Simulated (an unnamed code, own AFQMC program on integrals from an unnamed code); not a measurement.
# SiC+ (doublet): AFQMC on the coupled-cluster ladder, cc-pVTZ

How near does AFQMC come to the top of the ladder for SiC+ (doublet)?

Method: cc-pVTZ, frozen cores; program: unnamed code, Gaussian basis, and an in-house AFQMC program on its integrals; all values are calculated.

Plan: PBE (unrestricted); r2SCAN (unrestricted); PBE0 (unrestricted); B3LYP (unrestricted); wB97M-V (unrestricted); B2PLYP (unrestricted); CCSD(T) on UHF; CCSDT(Q) on UHF; CCSD(T) on UHF; CCSD(T) on UHF; Phaseless AFQMC, CISD trial on UHF; CCSD(T) on ROHF; CCSDT(Q) on ROHF; Phaseless AFQMC, CISD trial on ROHF.

**1. The system**

The geometry is a PBE0/def2-TZVP stationary point (not a proven minimum) of the parent state, kept for this charge and spin.

2 atoms, charge 1, spin multiplicity 2.

Atoms are counted from 1 here; the program's logs count them from 0.

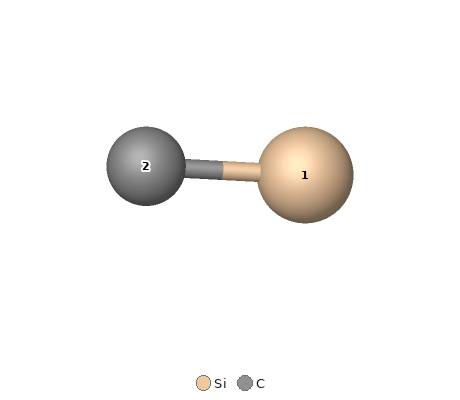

The structure; silicon light orange, carbon grey; atoms are numbered from 1 in the order of the file.

**2. PBE (unrestricted)**

The input, in.yaml:

```yaml
crystal:
  periodic: [false, false, false]
  atoms:
    - {symbol: Si, position_ang: [0.000000, 0.000000, 0.000000]}
    - {symbol: C, position_ang: [0.000000, 0.000000, 1.709998]}
basis:
  gaussian: {orbitals: cc-pVTZ}
total_charge: 1
magnetization: {spin_polarized: true, initial_magnetization: 1}
hamiltonian: {xc: {name: PBE}}
output: {orbitals: {seedname: orbitals}}
```

Launch:

```sh
$ dft run in.yaml --threads 1 --pin off --events-out ev --progress --plain --max-ram 5120MiB --backend cpu
```

The log of the run:

```text
Functional definition: PBE
  name "PBE"
  cite "Perdew, Burke & Ernzerhof, Phys. Rev. Lett. 77, 3865 (1996) doi:10.1103/PhysRevLett.77.3865"
  parent pbe
  parameter kappa = 0.804
  parameter beta = 0.06672455060314922
  exchange = pbe_x(kappa = kappa, mu = beta*pi^2/3)
  correlation = pbe_c(beta = beta)
439 factors; their error is unknown
mean field evaluation 1: about -8861.7787 eV, gradient 6.8e1 eV
mean field evaluation 2: about -8751.7368 eV, gradient 9.6e1 eV
mean field evaluation 4: about -8891.2788 eV, gradient 1.2e1 eV
mean field evaluation 8: about -8893.0372 eV, gradient 3.1e0 eV
mean field evaluation 16: about -8893.1211 eV, gradient 4.8e0 eV
mean field evaluation 32: about -8893.8017 eV, gradient 3.1e-5 eV
mean field evaluation 64: about -8893.7949 eV, gradient 4.7e-1 eV
mean field evaluation 96: about -8893.7563 eV, gradient 5.9e-6 eV
mean field evaluation 128: about -8893.7937 eV, gradient 1.2e-6 eV
mean field evaluation 160: about -8893.0838 eV, gradient 4.0e-1 eV
mean field evaluation 192: about -8892.7011 eV, gradient 5.2e0 eV
mean field -8893.80165476 eV, -326.8411823773 hartree, gradient 1.9e-6 eV, S^2 1.745722; 19 other end points of the search recorded, 0 dependent functions left out
reference -8893.80168233 eV, -326.8411833903 hartree; 10, 9 occupied and 54, 55 virtual orbitals, 439 factors
Total energy: -8893.80168233 eV, -326.8411833903 hartree
```

Run time: 7.5 s. Hardware: 1 thread of AMD EPYC 7R13 (Zen 3), shared host; peak memory 1.6 GiB.

From the report: ⟨S²⟩ of the determinant 1.746 (pure doublet: 0.75). The determinant is far from a pure spin state, so its energy mixes those of several spin states (harmless only where they are near-degenerate, as at dissociation).

**3. r2SCAN (unrestricted)**

in.yaml: that of step 2 with these lines changed.

```diff
@@ -9,3 +9,2 @@
 magnetization: {spin_polarized: true, initial_magnetization: 1}
-hamiltonian: {xc: {name: PBE}}
-output: {orbitals: {seedname: orbitals}}
+hamiltonian: {xc: {name: r2SCAN}}
```

Same command.

The log of the run, shortened:

```text
Functional definition: r2SCAN
  name "r2SCAN"
  cite "Furness, Kaplan, Ning, Perdew & Sun, J. Phys. Chem. Lett. 11, 8208 (2020) doi:10.1021/acs.jpclett.0c02405"
  cite "Furness, Kaplan, Ning, Perdew & Sun, J. Phys. Chem. Lett. 11, 9248 (2020) doi:10.1021/acs.jpclett.0c03077"
  parent r2scan
[...]
439 factors; their error is unknown
[...]
mean field -8897.85434543 eV, -326.9901160122 hartree, gradient 9.0e-6 eV, S^2 1.789636; 15 other end points of the search recorded, 0 dependent functions left out
reference -8897.85435515 eV, -326.9901163695 hartree; 10, 9 occupied and 54, 55 virtual orbitals, 439 factors
Total energy: -8897.85435515 eV, -326.9901163695 hartree
```

Wall time 21 s (1 thread of AMD EPYC 7R13 (Zen 3), shared host); peak memory 1.6 GiB.

From the report: ⟨S²⟩ of the determinant 1.790 (pure doublet: 0.75). The determinant is far from a pure spin state, so its energy mixes those of several spin states (harmless only where they are near-degenerate, as at dissociation).

**4. PBE0 (unrestricted)**

in.yaml: that of step 3 with these lines changed.

```diff
@@ -9,2 +9,3 @@
 magnetization: {spin_polarized: true, initial_magnetization: 1}
-hamiltonian: {xc: {name: r2SCAN}}
+hamiltonian: {xc: {name: PBE0}}
+output: {orbitals: {seedname: orbitals}}
```

The command is unchanged.

The log of the run, shortened:

```text
Functional definition: PBE0
  name "PBE0"
  cite "Adamo & Barone, J. Chem. Phys. 110, 6158 (1999) doi:10.1063/1.478522"
  cite "Perdew, Burke & Ernzerhof, Phys. Rev. Lett. 77, 3865 (1996) doi:10.1103/PhysRevLett.77.3865"
  parent pbe
[...]
457 factors; their error is unknown
[...]
mean field -8894.49733426 eV, -326.8667481272 hartree, gradient 7.0e-6 eV, S^2 1.788359; 9 other end points of the search recorded, 0 dependent functions left out
reference -8894.49735517 eV, -326.8667488958 hartree; 10, 9 occupied and 54, 55 virtual orbitals, 457 factors
Total energy: -8894.49735517 eV, -326.8667488958 hartree
```

Wall time 6 s (1 thread of AMD EPYC 7R13 (Zen 3), shared host); peak memory 1.6 GiB.

From the report: ⟨S²⟩ of the determinant 1.788 (pure doublet: 0.75). The determinant is far from a pure spin state, so its energy mixes those of several spin states (harmless only where they are near-degenerate, as at dissociation).

**5. B3LYP (unrestricted)**

in.yaml: that of step 4 with these lines changed.

```diff
@@ -9,3 +9,2 @@
 magnetization: {spin_polarized: true, initial_magnetization: 1}
-hamiltonian: {xc: {name: PBE0}}
-output: {orbitals: {seedname: orbitals}}
+hamiltonian: {xc: {name: B3LYP}}
```

The command is unchanged.

The log of the run, shortened:

```text
Functional definition: B3LYP
  name "B3LYP"
  cite "Stephens, Devlin, Chabalowski & Frisch, J. Phys. Chem. 98, 11623 (1994) doi:10.1021/j100096a001"
  cite "Becke, Phys. Rev. A 38, 3098 (1988) doi:10.1103/PhysRevA.38.3098"
  cite "Lee, Yang & Parr, Phys. Rev. B 37, 785 (1988) doi:10.1103/PhysRevB.37.785"
  cite "Vosko, Wilk & Nusair, Can. J. Phys. 58, 1200 (1980) doi:10.1139/p80-159"
[...]
448 factors; their error is unknown
[...]
mean field -8899.73665417 eV, -327.0592895826 hartree, gradient 2.8e-6 eV, S^2 1.780847; 13 other end points of the search recorded, 0 dependent functions left out
reference -8899.73682942 eV, -327.0592960229 hartree; 10, 9 occupied and 54, 55 virtual orbitals, 448 factors
Total energy: -8899.73682942 eV, -327.0592960229 hartree
```

It took 7.5 s on 1 thread of AMD EPYC 7R13 (Zen 3), shared host; peak memory 1.6 GiB.

From the report: ⟨S²⟩ of the determinant 1.781 (pure doublet: 0.75). The determinant is far from a pure spin state, so its energy mixes those of several spin states (harmless only where they are near-degenerate, as at dissociation).

**6. wB97M-V (unrestricted)**

in.yaml: that of step 5 with these lines changed.

```diff
@@ -9,2 +9,3 @@
 magnetization: {spin_polarized: true, initial_magnetization: 1}
-hamiltonian: {xc: {name: B3LYP}}
+hamiltonian: {xc: {name: wB97M-V}}
+output: {orbitals: {seedname: orbitals}}
```

Same command.

The log of the run, shortened:

```text
Functional definition: wB97M-V
  name "wB97M-V"
  cite "Mardirossian & Head-Gordon, J. Chem. Phys. 144, 214110 (2016) doi:10.1063/1.4952647"
  cite "Becke, J. Chem. Phys. 107, 8554 (1997) doi:10.1063/1.475007"
  cite "Vydrov & Van Voorhis, J. Chem. Phys. 133, 244103 (2010) doi:10.1063/1.3521275"
  # Of w^i u^j: cxij and so on, Table III.
[...]
  gx(w, u) = 1 - cx + cx01*u + cx10*w
  gss(w, u) = css00 + css04*u^4 + css10*w + css20*w^2 + css43*w^4*u^3
  gos(w, u) = cos00 + cos10*w + (cos20 + cos21*u)*w^2 + (cos60 + cos61*u)*w^6
[...]
      + integral(e_c_pw_mod_opposite_spin*gos(b97_w_opposite, b97_u_opposite)) + vv10(b, c)
448 factors; their error is unknown
91 factors; integrals over basis functions are off by at most 1.3e-4 eV
[...]
mean field -8898.29278150 eV, -327.0062282406 hartree, gradient 6.2e-6 eV, S^2 1.760917; 7 other end points of the search recorded, 0 dependent functions left out
reference -8898.29281152 eV, -327.0062293437 hartree; 10, 9 occupied and 54, 55 virtual orbitals, 448 factors
Total energy: -8898.29281152 eV, -327.0062293437 hartree
```

Run time: 21 s. Hardware: 1 thread of AMD EPYC 7R13 (Zen 3), shared host; peak memory 1.6 GiB.

From the report: ⟨S²⟩ of the determinant 1.761 (pure doublet: 0.75). The determinant is far from a pure spin state, so its energy mixes those of several spin states (harmless only where they are near-degenerate, as at dissociation).

**7. B2PLYP (unrestricted)**

in.yaml: that of step 6 with these lines changed.

```diff
@@ -9,3 +9,3 @@
 magnetization: {spin_polarized: true, initial_magnetization: 1}
-hamiltonian: {xc: {name: wB97M-V}}
-output: {orbitals: {seedname: orbitals}}
+hamiltonian: {xc: {name: B2PLYP}}
+correlation: {electrons: outside_noble_gas}
```

Same command.

The log of the run, shortened:

```text
Functional definition: B2PLYP
  name "B2PLYP"
  cite "Grimme, J. Chem. Phys. 124, 034108 (2006) doi:10.1063/1.2148954"
  cite "Becke, Phys. Rev. A 38, 3098 (1988) doi:10.1103/PhysRevA.38.3098"
  cite "Lee, Yang & Parr, Phys. Rev. B 37, 785 (1988) doi:10.1103/PhysRevB.37.785"
[...]
388 factors; integrals over basis functions are off by at most 1.0e-3 eV
[...]
mean field -8893.70360081 eV, -326.8375789611 hartree, gradient 6.1e-7 eV, S^2 1.840784; 11 other end points of the search recorded, 0 dependent functions left out
6 core orbitals not correlated: weight in the atoms' cores, before any rotation towards them, 1.000 or more for the frozen orbitals, at most 0.000 for the correlated occupied ones
reference -8893.70371306 eV, -326.8375830861 hartree; 4, 3 occupied and 54, 55 virtual orbitals, 388 factors
second order -4.79795102 eV of doubles, -0.00000000 eV of singles
Total energy: -8894.99915984 eV, -326.8851898771 hartree
```

It took 9.5 s on 1 thread of AMD EPYC 7R13 (Zen 3), shared host; peak memory 1.6 GiB.

From the report: ⟨S²⟩ of the determinant 1.841 (pure doublet: 0.75). The determinant is far from a pure spin state, so its energy mixes those of several spin states (harmless only where they are near-degenerate, as at dissociation).

**8. CCSD(T) on UHF**

in.yaml: that of step 7 with these lines changed.

```diff
@@ -9,3 +9,2 @@
 magnetization: {spin_polarized: true, initial_magnetization: 1}
-hamiltonian: {xc: {name: B2PLYP}}
-correlation: {electrons: outside_noble_gas}
+correlation: {method: ccsd_t, electrons: outside_noble_gas, hamiltonian_folder: ham}
```

Launch:

```sh
$ dft run in.yaml --threads 1 --pin off --events-out ev --progress --plain --max-ram 15360MiB --backend cuda --devices 0, --max-vram 18GiB
```

The log of the run, shortened:

```text
Functional definition: HF
  name "HF"
  cite "Fock, Z. Phys. 61, 126 (1930) doi:10.1007/BF01340294"
  parent pbe
[...]
388 factors; integrals over basis functions are off by at most 1.0e-3 eV
[...]
mean field -8879.79803480 eV, -326.3265588356 hartree, gradient 6.2e-6 eV, S^2 1.953914; 31 other end points of the search recorded, 0 dependent functions left out
determinant -8879.79803480 eV, -326.3265588356 hartree, with singles and doubles -8884.48789375 eV, -326.4989079730 hartree
determinant -8879.65347892 eV, -326.3212465049 hartree, with singles and doubles -8884.54412402 eV, -326.5009743975 hartree
determinant -8879.61407531 eV, -326.3197984491 hartree, with singles and doubles -8884.51820933 eV, -326.5000220502 hartree
determinant -8878.88430441 eV, -326.2929798630 hartree, with singles and doubles -8883.45371595 eV, -326.4609026399 hartree
determinant -8878.39141886 eV, -326.2748666532 hartree, with singles and doubles -8883.64599666 eV, -326.4679688256 hartree
[...]
determinant -8879.65347892 eV, -326.3212465049 hartree, with singles and doubles -8884.51063197 eV, -326.4997435874 hartree
determinant -8879.61407531 eV, -326.3197984491 hartree, with singles and doubles -8884.48133276 eV, -326.4986668613 hartree
6 core orbitals not correlated: weight in the atoms' cores, before any rotation towards them, 1.000 or more for the frozen orbitals, at most 0.000 for the correlated occupied ones
reference -8879.65347892 eV, -326.3212465049 hartree; 4, 3 occupied and 54, 55 virtual orbitals, 388 factors
second order -3.73553801 eV of doubles, -0.00000000 eV of singles
cycle   1  -4.85715359 eV  change   -5.3e-7 eV  update   8.1e-6
perturbative correction -0.37455185 eV, -0.0137645266 hartree
WARN: in the space of 8 natural orbitals, full CI finds another state of this spin 0.195 eV below this run's state, or below the method's energy where it doesn't find this run's state
WARN: the results are in doubt because among natural orbitals full CI differs from the method by +1.458 eV
Total energy: -8884.88518436 eV, -326.5135081337 hartree
In doubt: among natural orbitals full CI differs from the method by +1.458 eV
```

Run time: 92 s. Hardware: 1 × NVIDIA H100 80GB HBM3 with 1 thread of AMD EPYC 7R13 (Zen 3), shared host; peak host memory 1.6 GiB.

From the report: ⟨S²⟩ of the determinant 1.778 (pure doublet: 0.75); correlation -5.2317 eV; T1 0.037; largest double amplitude 0.14. The determinant is far from a pure spin state, so its energy mixes those of several spin states (harmless only where they are near-degenerate, as at dissociation). Mind the lines of doubt at the end of the log.

This run also writes the integrals to the folder ham.

**9. CCSDT(Q) on UHF**

in.yaml: that of step 8 with these lines changed.

```diff
@@ -9,2 +9,2 @@
 magnetization: {spin_polarized: true, initial_magnetization: 1}
-correlation: {method: ccsd_t, electrons: outside_noble_gas, hamiltonian_folder: ham}
+correlation: {method: ccsdt_q, electrons: outside_noble_gas}
```

Same command.

The log of the run, shortened:

```text
Functional definition: HF
  name "HF"
  cite "Fock, Z. Phys. 61, 126 (1930) doi:10.1007/BF01340294"
  parent pbe
[...]
745 factors; integrals over basis functions are off by at most 2.0e-7 eV
[...]
mean field -8879.79804332 eV, -326.3265591488 hartree, gradient 6.9e-6 eV, S^2 1.953915; 30 other end points of the search recorded, 0 dependent functions left out
determinant -8879.79804332 eV, -326.3265591488 hartree, with singles and doubles -8884.48791498 eV, -326.4989087532 hartree
determinant -8879.65348761 eV, -326.3212468245 hartree, with singles and doubles -8884.54414729 eV, -326.5009752524 hartree
determinant -8879.61408346 eV, -326.3197987487 hartree, with singles and doubles -8884.51823026 eV, -326.5000228194 hartree
determinant -8878.88431524 eV, -326.2929802613 hartree, with singles and doubles -8883.45373269 eV, -326.4609032551 hartree
determinant -8878.39142600 eV, -326.2748669157 hartree, with singles and doubles -8883.64602712 eV, -326.4679699449 hartree
[...]
determinant -8879.65348761 eV, -326.3212468245 hartree, with singles and doubles -8884.51064500 eV, -326.4997440662 hartree
determinant -8879.61408346 eV, -326.3197987487 hartree, with singles and doubles -8884.48134538 eV, -326.4986673249 hartree
6 core orbitals not correlated: weight in the atoms' cores, before any rotation towards them, 1.000 or more for the frozen orbitals, at most 0.000 for the correlated occupied ones
reference -8879.65348761 eV, -326.3212468245 hartree; 4, 3 occupied and 54, 55 virtual orbitals, 745 factors
second order -3.73555284 eV of doubles, -0.00000000 eV of singles
cycle   1  -4.32730709 eV  change   -5.9e-1 eV  update   8.9e-2
[...]
cycle  45  -5.71327603 eV  change   -1.3e-7 eV  update   9.0e-8
perturbative correction -0.25672108 eV, -0.0094343256 hartree
WARN: in the space of 8 natural orbitals, full CI finds another state of this spin 0.278 eV below this run's state, or below the method's energy where it doesn't find this run's state
WARN: the results are in doubt because among natural orbitals full CI differs from the method by +1.710 eV
Total energy: -8885.62348472 eV, -326.5406401715 hartree
In doubt: among natural orbitals full CI differs from the method by +1.710 eV
```

It took 65 s on 1 × NVIDIA H100 80GB HBM3 with 1 thread of AMD EPYC 7R13 (Zen 3), shared host; peak host memory 1.6 GiB.

From the report: ⟨S²⟩ of the determinant 1.778 (pure doublet: 0.75); correlation -5.9700 eV; T1 0.037; largest double amplitude 0.60. The determinant is far from a pure spin state, so its energy mixes those of several spin states (harmless only where they are near-degenerate, as at dissociation). Mind the lines of doubt at the end of the log.

**10. CCSD(T) on UHF**

The input, in.yaml:

```yaml
crystal:
  periodic: [false, false, false]
  atoms:
    - {symbol: Si, position_ang: [0.000000, 0.000000, 0.000000]}
    - {symbol: C, position_ang: [0.000000, 0.000000, 1.709998]}
basis:
  gaussian: {orbitals: def2-TZVPP}
total_charge: 1
magnetization: {spin_polarized: true, initial_magnetization: 1}
correlation: {method: ccsd_t, electrons: outside_noble_gas}
```

Same command.

The log of the run, shortened:

```text
Functional definition: HF
  name "HF"
  cite "Fock, Z. Phys. 61, 126 (1930) doi:10.1007/BF01340294"
  parent pbe
[...]
445 factors; integrals over basis functions are off by at most 1.3e-3 eV
[...]
mean field -8879.72918081 eV, -326.3240284980 hartree, gradient 7.4e-6 eV, S^2 1.954832; 30 other end points of the search recorded, 0 dependent functions left out
determinant -8879.72918081 eV, -326.3240284980 hartree, with singles and doubles -8884.40360317 eV, -326.4958103515 hartree
determinant -8879.58835871 eV, -326.3188533813 hartree, with singles and doubles -8884.46242824 eV, -326.4979721328 hartree
determinant -8879.55043427 eV, -326.3174596841 hartree, with singles and doubles -8884.43697664 eV, -326.4970368038 hartree
determinant -8878.81689276 eV, -326.2905025306 hartree, with singles and doubles -8883.35875007 eV, -326.4574127081 hartree
determinant -8878.32213473 eV, -326.2723205084 hartree, with singles and doubles -8883.55961246 eV, -326.4647942650 hartree
[...]
determinant -8879.58835871 eV, -326.3188533813 hartree, with singles and doubles -8884.43179414 eV, -326.4968463507 hartree
determinant -8879.55043427 eV, -326.3174596841 hartree, with singles and doubles -8884.40312996 eV, -326.4957929613 hartree
6 core orbitals not correlated: weight in the atoms' cores, before any rotation towards them, 1.000 or more for the frozen orbitals, at most 0.000 for the correlated occupied ones
reference -8879.58835871 eV, -326.3188533813 hartree; 4, 3 occupied and 63, 64 virtual orbitals, 445 factors
second order -3.71510746 eV of doubles, -0.00000000 eV of singles
cycle   1  -4.84343290 eV  change    2.5e-6 eV  update   5.8e-6
[...]
cycle   5  -4.84340762 eV  change    2.6e-6 eV  update   1.2e-6
perturbative correction -0.37390815 eV, -0.0137408709 hartree
WARN: in the space of 8 natural orbitals, full CI finds another state of this spin 0.179 eV below this run's state, or below the method's energy where it doesn't find this run's state
WARN: the results are in doubt because among natural orbitals full CI differs from the method by +1.473 eV
Total energy: -8884.80567447 eV, -326.5105861992 hartree
In doubt: among natural orbitals full CI differs from the method by +1.473 eV
```

Run time: 53 s. Hardware: 1 × NVIDIA H100 80GB HBM3 with 1 thread of AMD EPYC 7R13 (Zen 3), shared host; peak host memory 1.6 GiB.

From the report: ⟨S²⟩ of the determinant 1.778 (pure doublet: 0.75); correlation -5.2173 eV; T1 0.036; largest double amplitude 0.14. The determinant is far from a pure spin state, so its energy mixes those of several spin states (harmless only where they are near-degenerate, as at dissociation). Mind the lines of doubt at the end of the log.

**11. CCSD(T) on UHF**

in.yaml: that of step 10 with these lines changed.

```diff
@@ -6,3 +6,3 @@
 basis:
-  gaussian: {orbitals: def2-TZVPP}
+  gaussian: {orbitals: "def2-QZVPP.json"}
 total_charge: 1
```

The command is unchanged.

The log of the run, shortened:

```text
Functional definition: HF
  name "HF"
  cite "Fock, Z. Phys. 61, 126 (1930) doi:10.1007/BF01340294"
  parent pbe
[...]
760 factors; integrals over basis functions are off by at most 9.5e-4 eV
[...]
mean field -8880.00324790 eV, -326.3341002778 hartree, gradient 3.0e-6 eV, S^2 1.956265; 29 other end points of the search recorded, 0 dependent functions left out
determinant -8880.00324790 eV, -326.3341002778 hartree, with singles and doubles -8884.96660929 eV, -326.5165004447 hartree
determinant -8879.86417228 eV, -326.3289893430 hartree, with singles and doubles -8885.02969704 eV, -326.5188188768 hartree
determinant -8879.82243624 eV, -326.3274555720 hartree, with singles and doubles -8884.99785195 eV, -326.5176485912 hartree
determinant -8879.08367152 eV, -326.3003064692 hartree, with singles and doubles -8883.88481417 eV, -326.4767452072 hartree
determinant -8878.59384920 eV, -326.2823058311 hartree, with singles and doubles -8884.14684943 eV, -326.4863748254 hartree
[...]
determinant -8879.86417228 eV, -326.3289893430 hartree, with singles and doubles -8884.91894789 eV, -326.5147489206 hartree
determinant -8879.82243624 eV, -326.3274555720 hartree, with singles and doubles -8884.88769385 eV, -326.5136003558 hartree
6 core orbitals not correlated: weight in the atoms' cores, before any rotation towards them, 1.000 or more for the frozen orbitals, at most 0.000 for the correlated occupied ones
reference -8879.86417228 eV, -326.3289893430 hartree; 4, 3 occupied and 117, 118 virtual orbitals, 760 factors
second order -4.01080087 eV of doubles, -0.00000000 eV of singles
cycle   1  -5.05477651 eV  change   -8.9e-7 eV  update   7.0e-6
perturbative correction -0.38512425 eV, -0.0141530552 hartree
WARN: in the space of 8 natural orbitals, full CI finds another state of this spin 0.162 eV below this run's state, or below the method's energy where it doesn't find this run's state
WARN: the results are in doubt because among natural orbitals full CI differs from the method by +1.451 eV
Total energy: -8885.30407304 eV, -326.5289020087 hartree
In doubt: among natural orbitals full CI differs from the method by +1.451 eV
```

It took 48 s on 1 × NVIDIA H100 80GB HBM3 with 1 thread of AMD EPYC 7R13 (Zen 3), shared host; peak host memory 1.6 GiB.

From the report: ⟨S²⟩ of the determinant 1.778 (pure doublet: 0.75); correlation -5.4399 eV; T1 0.037; largest double amplitude 0.13. The determinant is far from a pure spin state, so its energy mixes those of several spin states (harmless only where they are near-degenerate, as at dissociation). Mind the lines of doubt at the end of the log.

(Part 1 of 2 ends here.)
